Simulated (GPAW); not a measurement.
# The K absorption edge of Cu with and without a core hole

Cu (space group I4/mmm, No. 139); a = 2.886 Å and c = 2.752 Å. Nearest to the absorbing atom are 14 Cu at 2.46 to 2.89 Å. GPAW gave the spectrum, with LDA and dipole transitions into the empty bands. The lines are broadened by a Gaussian of 1.55 eV full width that widens to 3.5 eV at 25 eV.

Both curves are for the same site and scaled to the same mean over the first 20 eV, so a change of the whole doesn't show. Each counts energy from its own Fermi level.

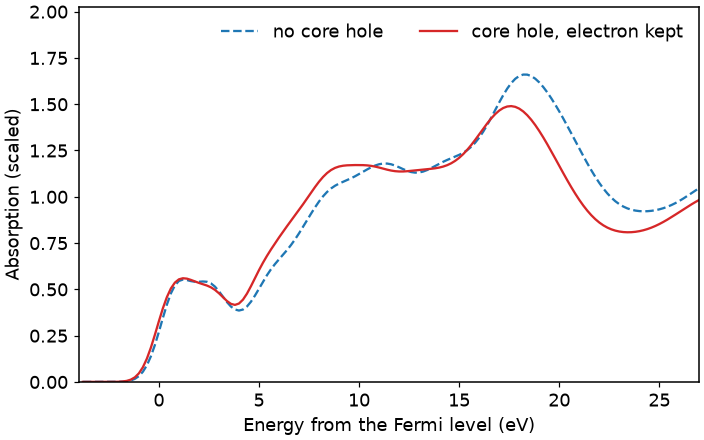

Point by point the curves differ by up to 18 % of the greatest height. The cell is small for a core hole: its images are 6.9 Å away. Cu normally takes another structure (Fm3̄m).

The underlying crystal structure is not the ambient form of Cu, or its cell was measured under non-ambient conditions.

Unless a measurement is named, the values are calculated.

Run times and hardware (GPAW, LDA, Cu, cutoff 430 eV), all on 4 MPI ranks of Arm Neoverse V2, shared host:

| run | atoms | k-mesh | spectrum's k-mesh | empty bands | core hole | wall time |
| --- | --- | --- | --- | --- | --- | --- |
| SCF | 1 | 12×12×12 | – | – | – | 5.2 s |
| core-level spectrum | 1 | 17×17×17 | 13×13×13 | 10 | – | 9.2 s |
| core-level spectrum | 24 | 4×4×4 | 4×5×5 | 166 | XCH | 14 min |
